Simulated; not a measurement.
# From PBE to G0W0: TiO2 (Anatase)

How far does one-shot GW move the PBE gap of TiO2 (Anatase)?

Method: PBE, then G0W0 on it, plane waves, PAW.

**Experimental background.**

- Gap 3.36 eV: optical bandgap, film annealed at 400 °C; spectroscopic ellipsometry; film (polycrystalline sol-gel film on Si(100), annealed 3 h at 400 °C) (“Photocatalytic Performance of Sol-Gel Prepared TiO2 Thin Films Annealed at Various Temperatures”, 2023, pmc:10419699).

- Gap 3.22 eV: optical gap from modified Kubelka-Munk plot, exponent 1/2 (indirect); diffuse reflectance UV-Vis; powder (commercial anatase powder, 20 nm crystallites) (“Olive Leaves as Biotemplates for Enhanced Solar-Light Harvesting by a Titania-Based Solid”, 2020, pmc:7353264).

- Gap 3.98 eV: direct quasiparticle gap around Gamma; experiment quoted from earlier work; bulk crystal (anatase, value from earlier experiment) (quoted in “Giant exciton Mott density in anatase TiO2”, 2020, arxiv:2007.10051).

- Gap 3.17 eV: gap from valence band edge and flat band potential; valence-band XPS and Mott-Schottky plots; film (“Enhancement of Titania Photoanode Performance by Sandwiching Copper between Two Titania Layers”, 2020, pmc:7579609).

- Gap 3.18 ± 0.03 eV: direct optical gap from Kubelka-Munk plot; UV-Vis diffuse reflectance; 300 K; powder (“Effect of Ethylene Glycol: Citric Acid Molar Ratio and pH on the Morphology, Vibrational, Optical and Electronic Properties of TiO2 and CuO Powders Synthesized by Pechini Method”, 2022, pmc:9369947).

This is a selection; 13 further reports are not listed.

### 1. The structure

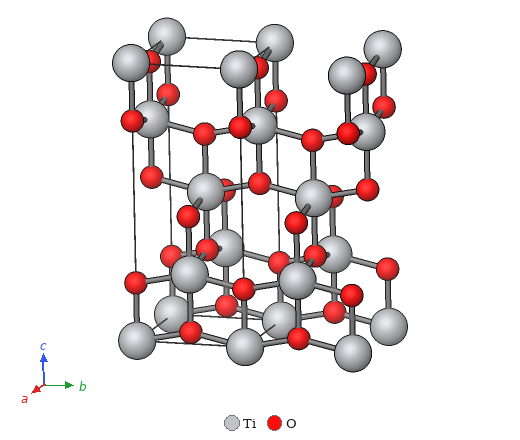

The starting structure, seen slightly off an axis (titanium light grey, oxygen red). 1×2×1 cells are drawn. This picture shows the conventional cell, with its axes. Some periodic images of atoms are drawn too.

Coordinates:

```cif
data_structure
_symmetry_space_group_name_H-M 'P 1'
_symmetry_Int_Tables_number 1
_cell_length_a 5.4582
_cell_length_b 5.4582
_cell_length_c 5.4582
_cell_angle_alpha 139.435
_cell_angle_beta 139.435
_cell_angle_gamma 58.713
_cell_volume 68.13
loop_
_atom_site_label
_atom_site_type_symbol
_atom_site_fract_x
_atom_site_fract_y
_atom_site_fract_z
_atom_site_occupancy
Ti1 Ti 0.00000 0.00000 0.00000 1
Ti2 Ti 0.75000 0.25000 0.50000 1
O3 O 0.20810 0.20810 0.00000 1
O4 O 0.95810 0.45810 0.50000 1
O5 O 0.54190 0.04190 0.50000 1
O6 O 0.79190 0.79190 0.00000 1
```

The cell and positions come from the Crystallography Open Database and are kept as given unless a step says otherwise. The default PAW set here is soft_2. Its files were made with PBE.

### 2. The PBE band structure

Levels along a band path and on the mesh show where this functional puts the band edges.

This step: DFT, PBE, plane waves, PAW.

Contents of input.yaml:

```yaml
crystal:
  lattice:
    - [-1.8921, 1.8921, 4.7573]
    - [1.8921, -1.8921, 4.7573]
    - [1.8921, 1.8921, -4.7573]
  atoms:
    - { symbol: Ti, position: [0.0, 0.0, 0.0] }
    - { symbol: Ti, position: [0.75, 0.25, 0.5] }
    - { symbol: O, position: [0.2081, 0.2081, 0.0] }
    - { symbol: O, position: [0.9581, 0.4581, 0.5] }
    - { symbol: O, position: [0.5419, 0.0419, 0.5] }
    - { symbol: O, position: [0.7919, 0.7919, 0.0] }
kpoints:
  mp_grid: { grid: [8, 8, 8] }
  band_path:
    path:
      - [[0.0, 0.0, 0.0], [1.55780494444e-17, 1.376033184161e-17, 0.5], [0.25, 0.25, 0.25], [3.750298782036e-17, 0.5, 3.317600510105e-17], [0.0, 0.0, 0.0], [0.5, 0.5, -0.5], [0.2895464133543, 0.7104535866457, -0.2895464133543]]
      - [[-0.2895464133543, 0.2895464133543, 0.2895464133543], [0.0, 0.0, 0.0]]
      - [[1.55780494444e-17, 1.376033184161e-17, 0.5], [-0.07909282670852, 0.07909282670852, 0.5]]
      - [[0.5, 0.5, -0.07909282670852], [0.5, 0.5, -0.5]]
    npoints: 10
hamiltonian:
  xc: pbe
scf:
  occupations: { method: fermi_dirac, width: 0.02 }
  n_extra_bands: 6
output:
  forces: true
  stress: true
  eigenvalues: true
  write_density: true
  write_potential: true
  elf: true
  volumetric_format: npy
```

Launch:

```console
dft run input.yaml --threads 3 --pin off --max-ram 64512MiB --backend cuda --events-out ev --progress --plain --runs-dir out --devices 1 --max-vram 24GiB  # rebuilt from the run's record
```

Numbers of over 12 decimals in the logs are rounded to 6 here.

The log of the run:

```text
scf.n_extra_bands = 6 over 24 filled bands (N_el = 48.0): the run solves 30 bands
GPUs: using 1 of 1 available (devices: 1).
Engine: dft, x86_64-unknown-linux-gnu
Pseudopotentials: kind: paw
Pseudopotential: Ti, paw, valence charge 12, recommended cutoff 420 eV (normal), Ti.paw
Pseudopotential: O, paw, valence charge 6, recommended cutoff 420 eV (normal), O.paw
Functional definition: PBE
  parameter kappa = 0.804
  parameter beta = 0.066725
  exchange = pbe_x(kappa = kappa, mu = beta*pi^2/3)
  correlation = pbe_c(beta = beta)
device memory: the entry about to start is reckoned to put 2.8 GiB on a device that reports 78.6 GiB free (of which the cap on the GPU budget leaves the run 24.0 GiB)
GPU FFT provider: cuFFT
GPU libraries: cuBLAS 13.8.1, cuFFT 12.4.0, cuSOLVER 12.3.2
Crystal: 6 atoms, lattice volume = 68.125 Å³
Basis set: ecut = 420 eV, 1315 PW (Γ), exchange–correlation on 80×80×80 points (8 copies of the dense FFT grid, shifted against one another)
Bands: 30, of which v1, the nominal top of the filled ones, is band 24 counted from 1 (23 counted from 0)
Symmetry: 16 space group operations
Space group: I41/amd (ITA 141), of the structure as read, at distance tolerance 4.1e-5 Å
k-points: 59 of 512
Non-local potential: Ti, projectors of the file, l = 0: 3, l = 1: 2, l = 2: 3, l = 3: 1
Non-local potential: O, projectors of the file, l = 0: 2, l = 1: 2, l = 2: 1
PAW form: soft (Blöchl's): semilocal exchange-correlation on the pseudo side does not see the compensation charge
PAW one-centre angular grid: Ti, 590 points (default); XC on 64 Gauss nodes
PAW one-centre angular grid: O, 110 points (default); XC on 64 Gauss nodes
Initial density: superposition of atomic densities (neutral atoms: chi_scale 0, normalization atom), corrected by the library's trained network
Initial wavefunctions: pseudopotential atomic-orbital guess
GPU buffer pool allocated for 64000 grid points (all kernels)
GPU transforms: local potential and band sums: pruned to the plane-wave sphere, on 40×40×40
Functional: x = pbe(κ = 0.804, μ = 0.219515), c = pbe(β = 0.066725)
SCF iter   1: F=—  HF=-7277.469084 eV  |F-HF|=—  |Δ(HF+E_count)|=         —  Δρ=3.44e-3  dr2=3.14e-3  ethr=1.77e-3  ⟨swp⟩=6.0  Hψ=7380  notcnv=0
preconditioner: auto → none  [insulator: Δε(μ)=2.180 eV  Ē_g=9.666 eV  σ=0.020 eV  W_gap=1.00  n_scr=14 (ndim 8)  ℏωp=25.4 eV  f_vac=0.102  D(μ)=0.00/eV (n_scr^D=0)  ε∞_Penn≈7.9]
SCF iter   2: F=—  HF=-7277.470748 eV  |F-HF|=—  |Δ(HF+E_count)|=   1.66e-3  Δρ=2.63e-3  dr2=3.50e-3  ethr=6.54e-6  ⟨swp⟩=2.9  Hψ=3835  notcnv=0  defer=118
SCF iter   3: F=—  HF=-7277.470727 eV  |F-HF|=—  |Δ(HF+E_count)|=   2.15e-5  Δρ=1.47e-3  dr2=1.02e-3  ethr=6.54e-6  ⟨swp⟩=2.0  Hψ=2819  notcnv=0  defer=118
SCF iter   4: F=—  HF=-7277.470922 eV  |F-HF|=—  |Δ(HF+E_count)|=   1.95e-4  Δρ=6.34e-4  dr2=1.78e-4  ethr=2.11e-6  ⟨swp⟩=2.3  Hψ=2050  notcnv=0  defer=118
SCF iter   5: F=—  HF=-7277.470918 eV  |F-HF|=—  |Δ(HF+E_count)|=   4.10e-6  Δρ=1.30e-4  dr2=6.88e-6  ethr=3.70e-7  ⟨swp⟩=2.0  Hψ=2196  notcnv=0  defer=118
SCF iter   6: F=—  HF=-7277.470787 eV  |F-HF|=—  |Δ(HF+E_count)|=   1.31e-4  Δρ=1.32e-5  dr2=5.20e-8  ethr=2.08e-10  ⟨swp⟩=12.9  Hψ=17979  notcnv=0
SCF iter   7: F=-7277.470787 eV  HF=-7277.470787 eV  |F-HF|=2.18e-11  |Δ(HF+E_count)|=   5.02e-8  Δρ=1.38e-6  dr2=6.33e-10  ethr=1.08e-10  ⟨swp⟩=5.7  Hψ=10407  notcnv=0
SCF 1 converged in 7 iterations: F = -7277.470787 eV  dr2 = 6.33e-10
  greatest PAW one-centre occupation: 0.999 electrons in one spin orbital (limit 2), on the Ti atom at site 1 (counted from 0), in its partial waves of l = 0
device memory: the entry about to start is reckoned to put 3.3 GiB on a device that reports 74.8 GiB free (of which the cap on the GPU budget leaves the run 24.0 GiB)
NSCF: frozen V_eff on 94 k-points, pencils in batches of 32, up to order 132
SCF converged after 7 iterations
Free energy (F): -7277.470787 eV
Harris-Foulkes:  -7277.470787 eV  (|F-HF|=2.18e-11)
Internal energy: -7277.470787 eV  (E = F + TS)
E sigma→0 (E₀):  -7277.470787 eV
Fermi energy:    8.398127 eV
--- Per-component energies (eV) ---
  E_band       = -455.209202
  E_kinetic    = 1248.479988
  E_local      = -3570.337232  (includes V_loc(G=0)·N_el)
  E_nonlocal   = 196.560395
  E_hartree    = 1385.286831
  E_xc         = -492.965163
  E_vxc        = -624.309414  (∫ρ·V_xc dr)
  E_paw        = -2722.310112  (= ΣΔE_a)
  E_vpaw       = -476.186265  (= ΣTr[D̂ρ^β])
  E_aug_tail   = 0.010058  (compensation charges beyond the density's cutoff)
  E_ewald      = -3322.195552
  E_smearing   = -0.000000  (= −TS)
  E_closure    = 0.000000  (closes the sum)
  Σ components = -7277.470787   (vs F -7277.470787, Δ=0.00e0)
--- Forces (eV/Å), atoms counted from 1 ---
  atom   1  Ti    -0.00000000     0.00000000    -0.00000000
  atom   2  Ti     0.00000000     0.00000000     0.00000000
  atom   3  O      0.00000000    -0.00000000     0.10209762
  atom   4  O     -0.00000000     0.00000000     0.10209762
  atom   5  O     -0.00000000    -0.00000000    -0.10209762
  atom   6  O      0.00000000    -0.00000000    -0.10209762
  max |Σ_I F_I| component: 4.16e-17 eV/Å
--- Stress (GPa, compression-positive) ---
        4.738741      -0.000000       0.000000
       -0.000000       4.738741      -0.000000
        0.000000      -0.000000       6.028904
  P = ⅓ Tr σ = 5.1688 GPa (51.688 kbar)
--- Band table (eV; the first three rows and the last of 59) ---
  k-point 0: bands = [... 20 lower, 6.5768, 6.5768, 6.8602, 6.8602, 9.4571, 10.1978, 11.3380, 11.3380, ... 2 higher]
  k-point 1: bands = [... 20 lower, 6.2459, 6.2518, 6.6209, 7.0270, 10.0698, 10.2790, 10.7822, 11.1137, ... 2 higher]
  k-point 2: bands = [... 20 lower, 5.4957, 6.3712, 6.7340, 7.0822, 10.3252, 10.4758, 10.8549, 11.0811, ... 2 higher]
  k-point 58: bands = [... 20 lower, 6.0736, 6.0736, 7.2096, 7.2096, 9.8145, 9.8145, 11.1182, 11.1182, ... 2 higher]
```

Wall time 6.9 s (1 × NVIDIA H100 80GB HBM3 (shared by 3 runs) with 3 threads of AMD EPYC 7R13 (Zen 3), shared host); peak memory 1.1 GiB.

In the SCF lines HF is the Harris–Foulkes energy and dr2 the Hartree energy of the density residual, in eV; the loop may stop once dr2 is under the threshold and the program's other checks hold. Hψ counts applications of the Hamiltonian.

This step gave:

| Item | Value |
| --- | --- |
| pressure | 5.169 GPa |
| filled bands | 24 |
| gap | 2.121 eV |
| valence top at | k = (0.000, 0.000, 0.450) |
| conduction bottom at | Γ |
| least direct gap | 2.463 eV |

Over mesh and path the gap is 2.121 eV, from k = (0.000, 0.000, 0.450) to k = Γ. The least direct gap found is 2.463 eV, at k = (0.250, 0.250, -0.250). On the 8×8×8 mesh alone the same run gives 2.165 eV, so that mesh misses an edge of PBE: 2.165 − 2.121 = +0.044 eV. The pressure in this cell is 5 GPa; the cell is kept.

Electronic bands along the path, in eV, zero at the top of the highest nominally filled band:

```csv
point,band 21,band 22,band 23,band 24,band 25,band 26,band 27,band 28
Γ,-0.76,-0.76,-0.48,-0.48,2.12,2.86,4.00,4.00
X,-2.06,-2.06,-0.05,-0.05,3.36,3.36,3.83,3.83
P,-1.59,-1.59,-0.25,-0.25,3.58,3.58,3.62,3.62
N,-1.97,-0.96,-0.84,-0.64,3.25,3.56,3.58,3.68
Γ,-0.76,-0.76,-0.48,-0.48,2.12,2.86,4.00,4.00
M,-1.26,-1.26,-0.13,-0.13,2.48,2.48,3.78,3.78
S,-1.19,-0.94,-0.91,-0.82,3.22,3.49,3.58,3.63
jump to S0,-1.19,-0.94,-0.91,-0.82,3.22,3.49,3.58,3.63
Γ,-0.76,-0.76,-0.48,-0.48,2.12,2.86,4.00,4.00
jump to X,-2.06,-2.06,-0.05,-0.05,3.36,3.36,3.83,3.83
R,-1.91,-1.91,-0.09,-0.09,3.33,3.33,3.77,3.77
jump to G,-1.91,-1.91,-0.09,-0.09,3.33,3.33,3.77,3.77
M,-1.26,-1.26,-0.13,-0.13,2.48,2.48,3.78,3.78
```

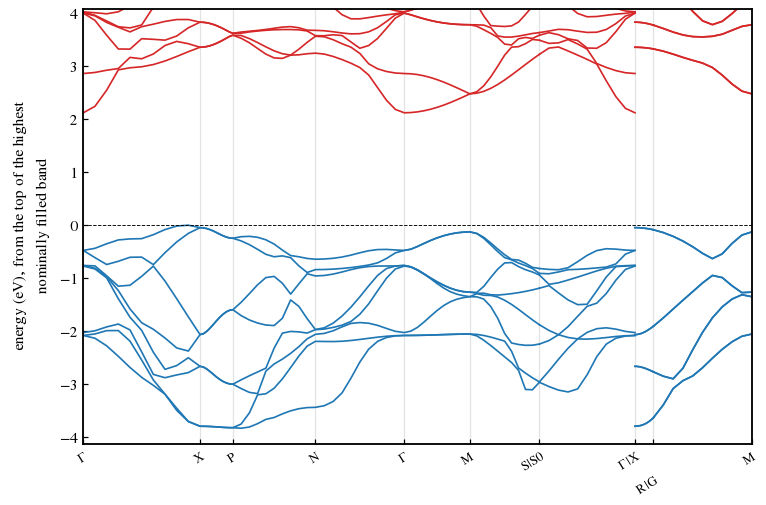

Electronic bands along the path; lines of filled and empty bands in two colours.

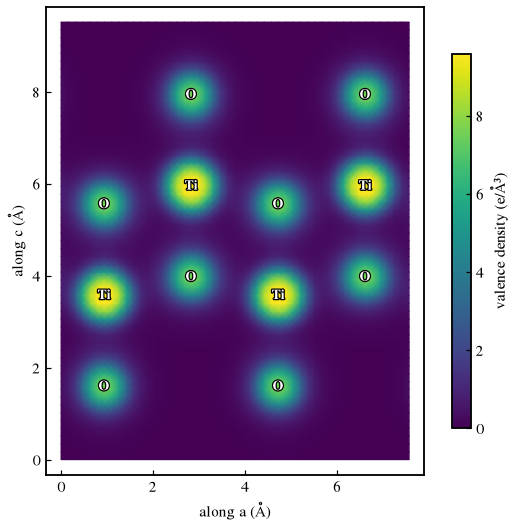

Valence density in the ac plane of the conventional cell at fractional y = 0.000, with atoms of Ti and O within 0.2 Å of it. It is the smooth field of the valence electrons, not physical close to the nuclei. The map starts off the cell's origin, so that atoms lie inside it.

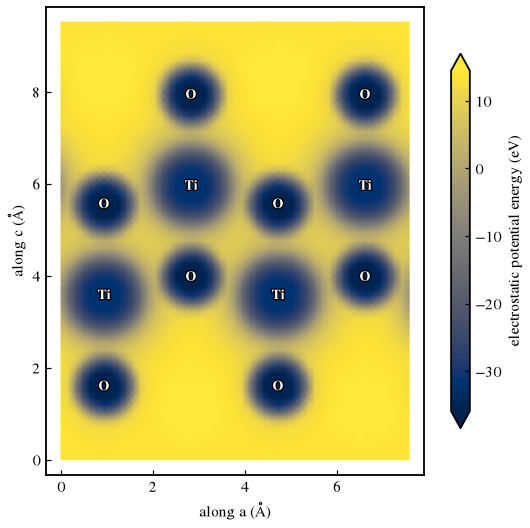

Electrostatic potential energy in the ac plane of the conventional cell at fractional y = 0.000, with atoms of Ti and O within 0.2 Å of it. With pseudopotentials it is smooth inside the atoms' cores, unlike the true potential. The map starts off the cell's origin, so that atoms lie inside it.

(Continued in part 2 of 2.)

[Paths, hosts, dates, memory and timing lines, banners, echoed tables and standing remarks are left out of the program output.]

[Logs are printed without paths, hosts, clocks, repeated set-up lines and the standing remarks that a program may print on its own settings, such as how far it seeks lower states.]

[Runs of the session that timed out or met a known fault of the program may be left out.]

[Cells called generated may have been cut or substituted from an entry of the Crystallography Open Database or the Materials Project.]

[Hosts, paths, dates, database ids (printed as entryN), source tags and the programs' standing remarks are cut or masked in the printed files.]

[Where an RPA ε∞ is given, it is that of the G0W0 mesh and is not shown converged in it. Names of k-points follow the symmetry that the program found, which can be lower than the space group named. Band edges on a path are those of the sampled points; other points can move an edge, and change direct to indirect where valleys lie close.]

[Hybrid gaps are those of their k-mesh and are not shown converged in it.]
